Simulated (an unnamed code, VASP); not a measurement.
# CuI: VASP beside the unnamed code

Aim: how closely do two programs agree when they are given the same cell, functional and k mesh?

Main program and level: unnamed code; plane waves, with VASP 6.6.1 beside it; single point at PBEsol.

The database entry behind the starting cell differs from later determinations by our own check (about 0.4 % short), so it need not match the best structure at ambient conditions.

## (1) Starting point

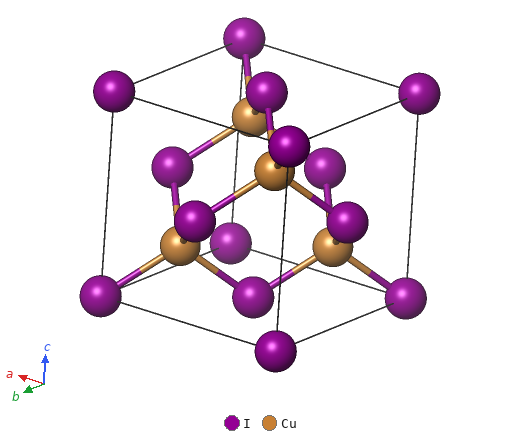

The cell as given, from a free direction (iodine purple, copper orange). This picture shows the conventional cell, with its axes. Bonds to atoms that aren't drawn are left out. Some periodic images of atoms are drawn too.

## (2) the unnamed code: single point, PBEsol

The unnamed code runs on its default PAW (the set named soft_2) files.

With cell and atoms fixed, the geometry can't cause a difference; cores, projectors, grids and the points listed under the comparison can.

input.yaml reads:

```yaml
crystal:
  lattice:
    - [0.0, 3.016, 3.016]
    - [3.016, 0.0, 3.016]
    - [3.016, 3.016, 0.0]
  atoms:
    - { symbol: I, position: [0.0, 0.0, 0.0] }
    - { symbol: Cu, position: [0.75, 0.75, 0.75] }
hamiltonian:
  xc: pbesol
  pseudopotentials: { kind: paw }
kpoints:
  mp_grid: { grid: [6, 6, 6] }
scf:
  occupations: { method: gaussian, width: 0.05 }
  n_extra_bands: 4
output:
  forces: true
  stress: true
  eigenvalues: true
  write_density: true
  write_potential: true
  elf: true
  volumetric_format: npy
```

The run is started by

```bash
$ dft run input.yaml --threads 2 --pin off --max-ram 4608MiB --backend cpu --events-out ev --progress --plain --runs-dir out
```

Numbers of over 12 decimals in the logs are rounded to 6 here.

Output:

```text
scf.n_extra_bands = 4 over 18 filled bands (N_el = 36.0): the run solves 22 bands
Engine: dft, aarch64-unknown-linux-gnu
Pseudopotentials: kind: paw
Pseudopotential: I, paw, valence charge 17, recommended cutoff 420 eV (normal), I.paw
Pseudopotential: Cu, paw, valence charge 19, recommended cutoff 420 eV (normal), Cu.paw
Functional definition: PBEsol
  exchange = pbesol_x
  correlation = pbesol_c
Crystal: 2 atoms, lattice volume = 54.869 Å³
Basis set: ecut = 420 eV, 1067 PW (Γ), exchange–correlation on 60×60×60 points (8 copies of the dense FFT grid, shifted against one another)
Bands: 22, of which v1, the nominal top of the filled ones, is band 18 counted from 1 (17 counted from 0)
Symmetry: 24 space group operations
Space group: F-43m (ITA 216), of the structure as read, at distance tolerance 3.8e-5 Å
k-points: 16 of 216 (time reversal used)
Non-local potential: I, projectors of the file, l = 0: 2, l = 1: 2, l = 2: 2, l = 3: 2
Non-local potential: Cu, projectors of the file, l = 0: 3, l = 1: 2, l = 2: 3, l = 3: 1
PAW form: soft (Blöchl's): semilocal exchange-correlation on the pseudo side does not see the compensation charge
PAW frozen core: I, regenerated for the run's functional, and the local potential with it (the file was generated under x = pbe(κ = 0.804, μ = 0.219515), c = pbe(β = 0.066725))
PAW frozen core: Cu, regenerated for the run's functional, and the local potential with it (the file was generated under x = pbe(κ = 0.804, μ = 0.219515), c = pbe(β = 0.066725))
PAW one-centre angular grid: I, 590 points (default); XC on 64 Gauss nodes
PAW one-centre angular grid: Cu, 590 points (default); XC on 64 Gauss nodes
Initial density: superposition of atomic densities (neutral atoms: chi_scale 0, normalization atom), corrected by the library's trained network
Initial wavefunctions: pseudopotential atomic-orbital guess
Functional: x = pbesol(κ = 0.804, μ = 0.123457), c = pbesol(β = 0.046)
SCF iter   1: F=—  HF=-14021.275535 eV  |F-HF|=—  |Δ(HF+E_count)|=         —  Δρ=7.93e-3  dr2=2.01e-2  ethr=1.77e-3  ⟨swp⟩=6.2  Hψ=1717  notcnv=0
preconditioner: auto → none  [insulator: Δε(μ)=0.967 eV  Ē_g=8.923 eV  σ=0.050 eV  W_gap=1.00  n_scr=14 (ndim 8)  ℏωp=21.3 eV  f_vac=0.177  D(μ)=0.00/eV (n_scr^D=0)  ε∞_Penn≈6.7]
SCF iter   2: F=—  HF=-14021.279320 eV  |F-HF|=—  |Δ(HF+E_count)|=   3.78e-3  Δρ=1.02e-2  dr2=3.68e-2  ethr=5.58e-5  ⟨swp⟩=2.2  Hψ=835  notcnv=0
SCF iter   3: F=—  HF=-14021.270236 eV  |F-HF|=—  |Δ(HF+E_count)|=   9.08e-3  Δρ=1.72e-3  dr2=8.93e-4  ethr=5.58e-5  ⟨swp⟩=2.0  Hψ=679  notcnv=0
SCF iter   4: F=—  HF=-14021.270170 eV  |F-HF|=—  |Δ(HF+E_count)|=   6.65e-5  Δρ=3.75e-4  dr2=3.94e-5  ethr=2.48e-6  ⟨swp⟩=2.0  Hψ=536  notcnv=0
SCF iter   5: F=—  HF=-14021.270193 eV  |F-HF|=—  |Δ(HF+E_count)|=   2.29e-5  Δρ=3.06e-5  dr2=3.03e-7  ethr=1.10e-7  ⟨swp⟩=2.0  Hψ=469  notcnv=0
SCF iter   6: F=-14021.270193 eV  HF=-14021.270193 eV  |F-HF|=1.50e-8  |Δ(HF+E_count)|=   1.57e-7  Δρ=7.22e-6  dr2=3.28e-8  ethr=2.78e-10  ⟨swp⟩=10.9  Hψ=2675  notcnv=0
SCF 1 converged in 6 iterations: F = -14021.270193 eV  dr2 = 3.28e-8
  greatest PAW one-centre occupation: 1.000 electrons in one spin orbital (limit 2), on the Cu atom at site 1 (counted from 0), in its partial waves of l = 0
SCF converged after 6 iterations
Free energy (F): -14021.270193 eV
Harris-Foulkes:  -14021.270193 eV  (|F-HF|=1.50e-8)
Internal energy: -14021.270193 eV  (E = F + TS)
E sigma→0 (E₀):  -14021.270193 eV
Fermi energy:    8.753151 eV
--- Per-component energies (eV) ---
  E_band       = -865.004493
  E_kinetic    = 489.929654
  E_local      = -7586.650288  (includes V_loc(G=0)·N_el)
  E_nonlocal   = 317.229016
  E_hartree    = 3522.728807
  E_xc         = -213.674119
  E_vxc        = -240.572303  (∫ρ·V_xc dr)
  E_paw        = -6375.971240  (= ΣΔE_a)
  E_vpaw       = -890.390350  (= ΣTr[D̂ρ^β])
  E_aug_tail   = 0.000235  (compensation charges beyond the density's cutoff)
  E_ewald      = -4175.480603
  E_core_change = 0.618344  (= ΣΔE_core)
  E_smearing   = -0.000000  (= −TS)
  E_closure    = -0.000000  (closes the sum)
  Σ components = -14021.270193   (vs F -14021.270193, Δ=0.00e0)
--- Forces (eV/Å), atoms counted from 1 ---
  atom   1  I     -0.00000000    -0.00000000     0.00000000
  atom   2  Cu     0.00000000     0.00000000     0.00000000
  max |Σ_I F_I| component: 1.39e-17 eV/Å
--- Stress (GPa, compression-positive) ---
       -2.008685       0.000000      -0.000000
        0.000000      -2.008685       0.000000
       -0.000000       0.000000      -2.008685
  P = ⅓ Tr σ = -2.0087 GPa (-20.087 kbar)
--- Band table (eV; the first three rows and the last of 16) ---
  k-point 0: bands = [... 14 lower, 6.2938, 8.2290, 8.2290, 8.2290, 9.2747, 13.0493, 13.0493, 13.0493]
  k-point 1: bands = [... 14 lower, 6.2843, 7.3141, 8.0259, 8.0259, 10.2322, 13.0367, 13.4060, 13.4060]
  k-point 2: bands = [... 14 lower, 6.2953, 6.5991, 7.6639, 7.6639, 10.3992, 13.6638, 13.6638, 14.5860]
  k-point 15: bands = [... 14 lower, 6.2458, 6.3784, 6.5773, 6.8665, 11.9765, 12.1182, 15.2826, 15.3409]
```

Elapsed: 1.6 s, on 2 threads of Arm Neoverse V2, shared host; peak memory 0.33 GiB.

The column dr2 measures how far the density is from self-consistency, as an energy; F and HF (Harris–Foulkes) agree once it is small.

The run ends at a pressure of -2.01 GPa.

## (3) VASP: single point, PBEsol

The same cell, functional, mesh and smearing now go to VASP, with its own data sets and cutoff.

Lines of VASP's logs that name or quote its potential files are left out.

INCAR reads:

```
SYSTEM = CuI
PREC = Accurate
ENCUT = 400
EDIFF = 1E-05
NELM = 100
ISMEAR = 0
SIGMA = 0.05
LREAL = .FALSE.
ALGO = Normal
GGA = PS
NBANDS = 15
LASPH = .TRUE.
LORBIT = 11
LWAVE = .FALSE.
LCHARG = .FALSE.
KPAR = 4
```

POSCAR reads:

```
CuI
1.0
    0.0000000000      3.0160000000      3.0160000000
    3.0160000000      0.0000000000      3.0160000000
    3.0160000000      3.0160000000      0.0000000000
I Cu
1 1
Direct
    0.0000000000      0.0000000000      0.0000000000
    0.7500000000      0.7500000000      0.7500000000
```

KPOINTS reads:

```
Automatic mesh
0
Gamma
6 6 6
0 0 0
```

PAW data sets: I and Cu (PBE family, release 64).

The run is started by

```bash
$ mpirun -np 4 vasp_std
```

Output:

```text
[banner, memory and clock lines left out]
running    4 mpi-ranks, on    1 nodes
 distrk:  each k-point on    1 cores,    4 groups
 distr:  one band on    1 cores,    1 groups

 POSCAR found type information on POSCAR I Cu
 POSCAR found :  2 types and       2 ions
|                                                                             |
|               ----> ADVICE to this user running VASP <----                  |
|                                                                             |
|     You enforced a specific xc type in the INCAR file but a different       |
|     [... a line on the potential file left out ...]
|     I HOPE YOU KNOW WHAT YOU ARE DOING!                                     |
|                                                                             |

 LDA part: xc-table for (Slater+PW92), standard interpolation
 POSCAR, INCAR and KPOINTS ok, starting setup
 FFT: planning ... GRIDC
 FFT: planning ... GRID_SOFT
 FFT: planning ... GRID
 WAVECAR not read
 entering main loop
       N       E                     dE             d eps       ncg     rms          rms(c)
DAV:   1     0.866388759071E+02    0.86639E+02   -0.63221E+03   480   0.103E+03
DAV:   2    -0.114298837237E+01   -0.87782E+02   -0.80923E+02   487   0.217E+02
DAV:   3    -0.646088522409E+01   -0.53179E+01   -0.52306E+01   676   0.590E+01
DAV:   4    -0.660162991145E+01   -0.14074E+00   -0.14070E+00   530   0.920E+00
DAV:   5    -0.660927305152E+01   -0.76431E-02   -0.76430E-02   762   0.244E+00    0.585E+00
DAV:   6    -0.652260628897E+01    0.86667E-01   -0.40868E+00   480   0.552E+01    0.384E+00
DAV:   7    -0.630514679286E+01    0.21746E+00   -0.93981E-01   529   0.338E+01    0.165E+00
DAV:   8    -0.630687280505E+01   -0.17260E-02   -0.61856E-02   730   0.451E+00    0.600E-01
DAV:   9    -0.630291938417E+01    0.39534E-02   -0.13997E-02   609   0.340E+00    0.239E-01
DAV:  10    -0.630299394559E+01   -0.74561E-04   -0.60846E-04   627   0.184E-01    0.195E-01
DAV:  11    -0.630291286782E+01    0.81078E-04   -0.30873E-04   621   0.554E-01    0.317E-02
DAV:  12    -0.630292142307E+01   -0.85552E-05   -0.12075E-04   783   0.204E-01    0.459E-02
DAV:  13    -0.630292202576E+01   -0.60269E-06   -0.35289E-06   317   0.165E-02
   1 F= -.63029220E+01 E0= -.63029220E+01  d E =-.810722E-14
```

Hardware: 4 MPI ranks of AMD EPYC 7R43 (Zen 3), shared host.

Parts of OUTCAR (step 3):

```text
ion  position               nearest neighbor table
   1  0.000  0.000  0.000-   2 2.61   2 2.61   2 2.61   2 2.61
   2  0.750  0.750  0.750-   1 2.61   1 2.61   1 2.61   1 2.61

  LATTYP: Found a face centered cubic cell.
 ALAT       =     6.0320000000

 Subroutine GETGRP returns: Found 24 space group operations
 (whereof 24 operations were pure point group operations)

The static configuration has the point symmetry T_d .

 Found     16 irreducible k-points:

   k-points           NKPTS =     16   k-points in BZ     NKDIM =     16   number of bands    NBANDS=     15

   dimension x,y,z NGX =    28 NGY =   28 NGZ =   28
   dimension x,y,z NGXF=    56 NGYF=   56 NGZF=   56

   ENCUT  =  400.0 eV  29.40 Ry    5.42 a.u.   6.96  6.96  6.96*2*pi/ulx,y,z

   NELECT =      18.0000    total number of electrons

 k-points in reciprocal lattice and weights: Automatic mesh
   0.00000000  0.00000000  0.00000000       0.005
   0.16666667  0.00000000  0.00000000       0.037
   0.33333333  0.00000000  0.00000000       0.037
   0.50000000  0.00000000  0.00000000       0.019
   0.16666667  0.16666667  0.00000000       0.028
   0.33333333  0.16666667  0.00000000       0.111
   0.50000000  0.16666667  0.00000000       0.111
  -0.33333333  0.16666667  0.00000000       0.111
  -0.16666667  0.16666667  0.00000000       0.056
[...]
-0.33333333  0.33333333  0.16666667       0.111
  -0.33333333  0.50000000  0.16666667       0.056

 average (electrostatic) potential at core
       1 -92.1161       2 -65.6367

 E-fermi :   4.6997

 k-point     1 :       0.0000    0.0000    0.0000
  band No.  band energies     occupation
    ...
      5       2.5132      2.00000
      6       2.5132      2.00000
      7       4.4517      2.00000
      8       4.4517      2.00000
      9       4.4517      2.00000
     10       5.5173      0.00000
     11       9.2612      0.00000
     12       9.2612      0.00000
     13       9.2612      0.00000
     14      12.5084      0.00000
    ...

 k-point     2 :       0.1667    0.0000    0.0000
  band No.  band energies     occupation
    ...
      5       2.5035      2.00000
      6       2.5035      2.00000
      7       3.5351      2.00000
      8       4.2486      2.00000
      9       4.2486      2.00000
     10       6.4733      0.00000
     11       9.2566      0.00000
     12       9.6162      0.00000
     13       9.6162      0.00000
     14      13.1591      0.00000
    ...

 k-point     3 :       0.3333    0.0000    0.0000
  band No.  band energies     occupation
    ...
      5       2.5142      2.00000
      6       2.5142      2.00000
      7       2.8179      2.00000
      8       3.8867      2.00000
      9       3.8867      2.00000
     10       6.6361      0.00000
     11       9.8701      0.00000
     12       9.8701      0.00000
     13      10.8146      0.00000
     14      12.9712      0.00000
    ...

  Total       -0.6233827     -0.6233827     -0.6233827     -0.0000000      0.0000000     -0.0000000
  in kB      -18.2029309    -18.2029309    -18.2029309     -0.0000000      0.0000000     -0.0000000
  external PRESSURE =     -18.2029309 kB  Pullay stress =       0.0000000 kB

  energy-cutoff  :      400.00
  volume of cell :       54.87
      direct lattice vectors                 reciprocal lattice vectors
     0.000000000  3.016000000  3.016000000    -0.165782493  0.165782493  0.165782493
     3.016000000  0.000000000  3.016000000     0.165782493 -0.165782493  0.165782493
     3.016000000  3.016000000  0.000000000     0.165782493  0.165782493 -0.165782493

 POSITION                                       TOTAL-FORCE (eV/Angst)
 -----------------------------------------------------------------------------------
      0.00000      0.00000      0.00000        -0.000000     -0.000000     -0.000000
      4.52400      4.52400      4.52400         0.000000      0.000000      0.000000
 -----------------------------------------------------------------------------------
    total drift:                               -0.000002     -0.000002     -0.000002

  FREE ENERGIE OF THE ION-ELECTRON SYSTEM (eV)
  ---------------------------------------------------
  free  energy   TOTEN  =        -6.3029220258 eV

  energy  without entropy=       -6.3029220258  energy(sigma->0) =       -6.30292203

 total charge
# of ion       s       p       d       tot
------------------------------------------
    1        1.490   2.746   0.056   4.292
    2        0.336   0.273   9.325   9.934
--------------------------------------------------
tot          1.826   3.019   9.381  14.226

[... 3 further parts left out ...]
```

The run ends at a pressure of -1.82 GPa.

## (4) Comparison

Known differences besides the PAW data sets themselves: the data sets hold 36 valence electrons in the unnamed code (default PAW (the set named soft_2) files) and 18 in VASP; the cutoff is 420 eV in the unnamed code and 400 eV in VASP; the unnamed code makes its cores anew for this functional, VASP keeps those of its PBE data sets. Total energies have different zeros and are not compared.

Both answers:

```csv
quantity,unnamed code,VASP,difference
pressure (GPa),-2.01,-1.82,-0.19
gap on the k mesh (eV),1.046,1.066,-0.020
```

The unnamed code's pressure holds a Pulay correction of 0.05 GPa; VASP's holds none.

## (5) Results

* difference in gap on the k mesh (single point, PBEsol): -0.020 eV

**Reading.** The difference in gap on the k mesh is -0.020 eV (single point, PBEsol), within the 0.08 eV picked in this series as the mark of a large difference. Differences of this kind measure data sets and numerical settings, not the functional's error against experiment.

[Lines on the potential files, build, host, timing and source positions are cut from VASP's logs without a mark.]

[Logs are printed without paths, hosts, clocks, repeated set-up lines and the standing remarks that a program may print on its own settings, such as how far it seeks lower states.]

[Hosts, paths, dates, database ids (printed as entryN), source tags and the programs' standing remarks are cut or masked in the printed files.]
